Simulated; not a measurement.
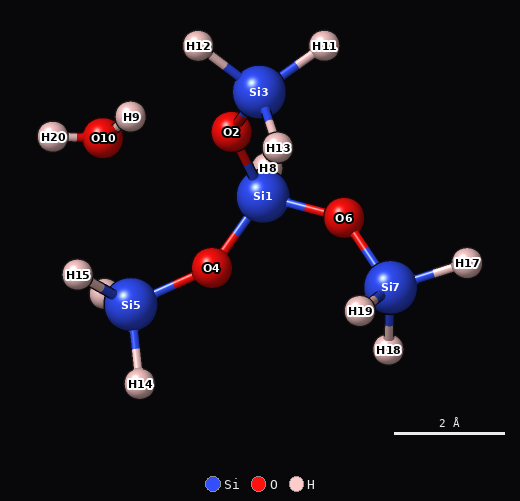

Figure 1. The structure as given in the input (ball-and-stick view, seen at a tilt; atoms are numbered from 1 in the order of the input). Bond lengths as drawn: H–O 0.96 Å, H–Si 1.47 to 1.49 Å and O–Si 1.61 to 1.65 Å.

## Single-point calculation of Si4H12O4

System: Si4H12O4.
Method: RKS PBE0-D4/def2-TZVPP.

The geometry is the reactant side of a reaction. The reaction was set up to form Si1–O10 and O2–H9 and to break Si1–O2 and H9–O10 (atoms counted from 1 in the order of the input); sticks are drawn by distance alone. The geometry comes from this level: PBE0-D4/def2-TZVP.

**Input**
```yaml
crystal:
  periodic: [false, false, false]
  atoms:
    - {symbol: Si, position_ang: [-0.802444, -0.330605, 0.232408]}
    - {symbol: O, position_ang: [-0.384644, -0.278735, -1.351638]}
    - {symbol: Si, position_ang: [0.444009, -1.264287, -2.380369]}
    - {symbol: O, position_ang: [-0.002935, 0.802059, 1.059389]}
    - {symbol: Si, position_ang: [0.304923, 2.397494, 1.289356]}
    - {symbol: O, position_ang: [-0.366211, -1.785897, 0.806769]}
    - {symbol: Si, position_ang: [0.607451, -2.475454, 1.935029]}
    - {symbol: H, position_ang: [-2.256437, -0.161911, 0.343358]}
    - {symbol: H, position_ang: [-1.059094, 1.641983, -1.783011]}
    - {symbol: O, position_ang: [-1.446157, 2.386243, -1.307977]}
    - {symbol: H, position_ang: [-0.336091, -2.494941, -2.660046]}
    - {symbol: H, position_ang: [0.647015, -0.502612, -3.636981]}
    - {symbol: H, position_ang: [1.760273, -1.632672, -1.800602]}
    - {symbol: H, position_ang: [1.164641, 2.482532, 2.497892]}
    - {symbol: H, position_ang: [1.057873, 2.959871, 0.140077]}
    - {symbol: H, position_ang: [-0.940116, 3.164805, 1.523351]}
    - {symbol: H, position_ang: [0.378728, -3.939568, 1.888709]}
    - {symbol: H, position_ang: [0.278803, -1.958640, 3.287577]}
    - {symbol: H, position_ang: [2.031942, -2.185016, 1.630307]}
    - {symbol: H, position_ang: [-1.081629, 3.175451, -1.713699]}
basis:
  gaussian: {orbitals: def2-TZVPP}
hamiltonian: {xc: pbe0, dispersion: d4}
output: {orbitals: {seedname: orbitals}}
```

Machine: 4 CPU threads and a GPU, shared host.

Run as:
```bash
dft run in.yaml --threads 4 --pin off --events-out ev --progress --plain --max-ram 63488MiB --backend cuda --devices 0, --max-vram 37GiB
```

**The program's output**
```
Functional definition: PBE0
  name "PBE0"
  cite "Adamo & Barone, J. Chem. Phys. 110, 6158 (1999) doi:10.1063/1.478522"
  cite "Perdew, Burke & Ernzerhof, Phys. Rev. Lett. 77, 3865 (1996) doi:10.1103/PhysRevLett.77.3865"
  parent pbe
  parameter a = 0.25
  parameter kappa = 0.804
  parameter beta = 0.06672455060314922
  exchange = (1 - a)*pbe_x(kappa = kappa, mu = beta*pi^2/3) + a*exact_x
  correlation = pbe_c(beta = beta)
2476 factors; their error is unknown
mean field evaluation 1: about -39869.7346 eV, gradient 9.7e1 eV
mean field evaluation 2: about -39846.5708 eV, gradient 1.5e2 eV
mean field evaluation 4: about -39883.8967 eV, gradient 5.4e0 eV
mean field evaluation 8: about -39883.9434 eV, gradient 4.4e-2 eV
mean field evaluation 16: about -39884.0278 eV, gradient 4.5e-5 eV
mean field -39884.02782480 eV, -1465.7109881963 hartree, gradient 4.5e-5 eV, S^2 0.000000; 0 other end points of the search recorded, 0 dependent functions left out
reference -39884.02787451 eV, -1465.7109900231 hartree; 50, 50 occupied and 410, 410 virtual orbitals, 2476 factors
Total energy: -39884.53033851 eV, -1465.7294552345 hartree
```

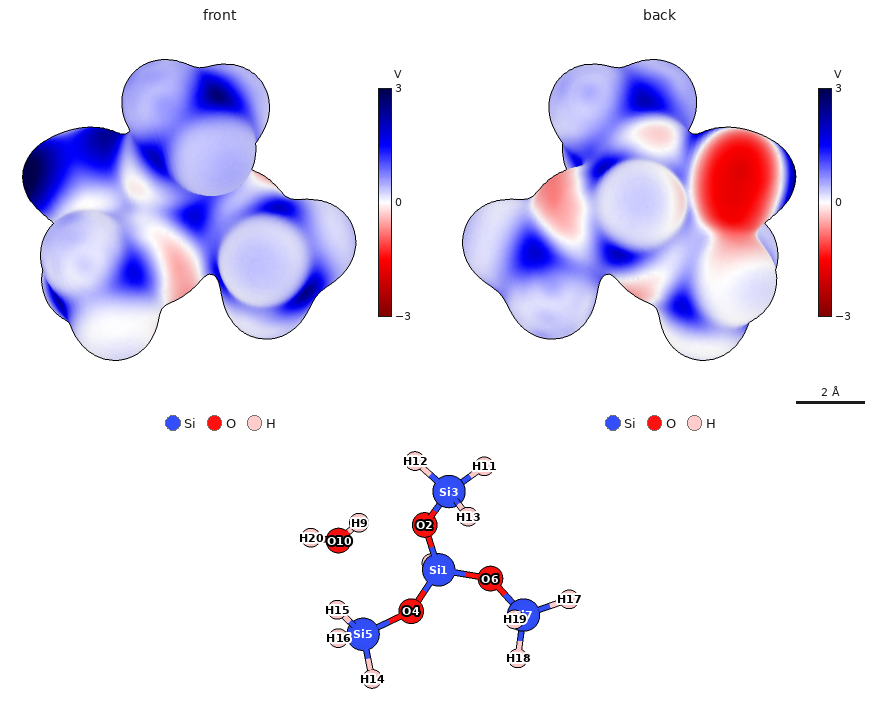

Figure 2. The molecular electrostatic potential painted on the density surface at 0.004 e/bohr³, seen at a tilt and from behind; red is negative and blue positive. The bare structure is drawn below in the same view.

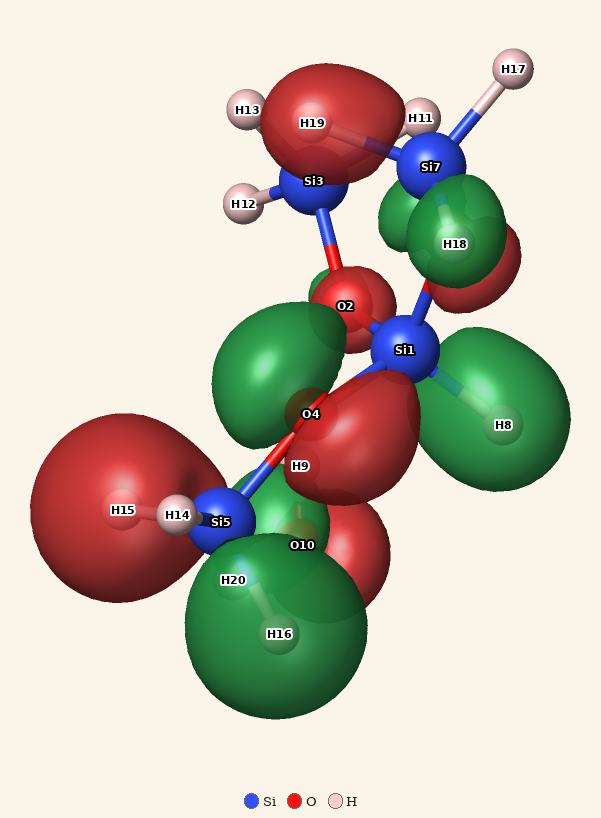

Figure 3. The HOMO−1 at ±0.08 Å⁻³ᐟ² (green and red are the two phases), seen at an oblique angle. It lies mainly on O4 (20 %), Si5 (20 %), H15 (15 %), H16 (10 %) and O10 (10 %). Its energy is −8.90 eV.

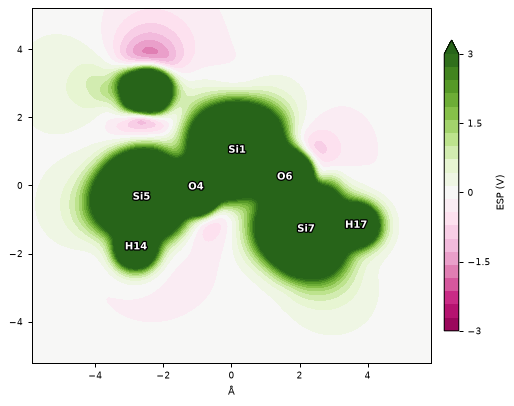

Figure 4. Molecular electrostatic potential on the plane of atoms Si1, O4 and Si5. The section cuts through Si, O and H sites.

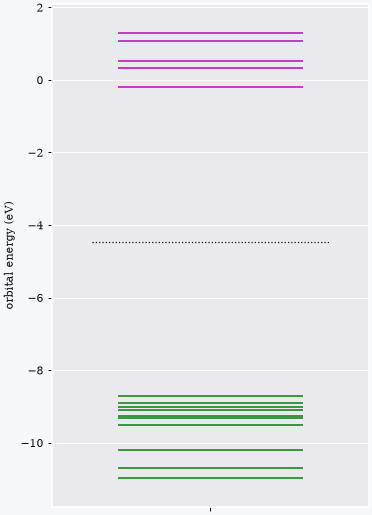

Figure 5. Orbital energies near the frontier; the dotted line parts filled from empty levels, and levels within 0.02 eV of each other stand side by side. Highest filled −8.72 eV, lowest empty −0.19 eV, 8.53 eV apart.

**Results in brief**

```tsv
quantity	value
outcome	converged
total energy	−39884.5303 eV
mean-field energy	−39884.0279 eV
dispersion energy	−0.5025 eV
SCF solution under orbital rotations	stable
HOMO	−8.72 eV
LUMO	−0.19 eV
wall time	4 s (CPU time 5.6 s)
peak memory	1.3 GiB
```

Hardware: one NVIDIA H100 GPU, with 4 threads of AMD EPYC 7R13. The machine and GPU were shared with other jobs. The program was a development build.
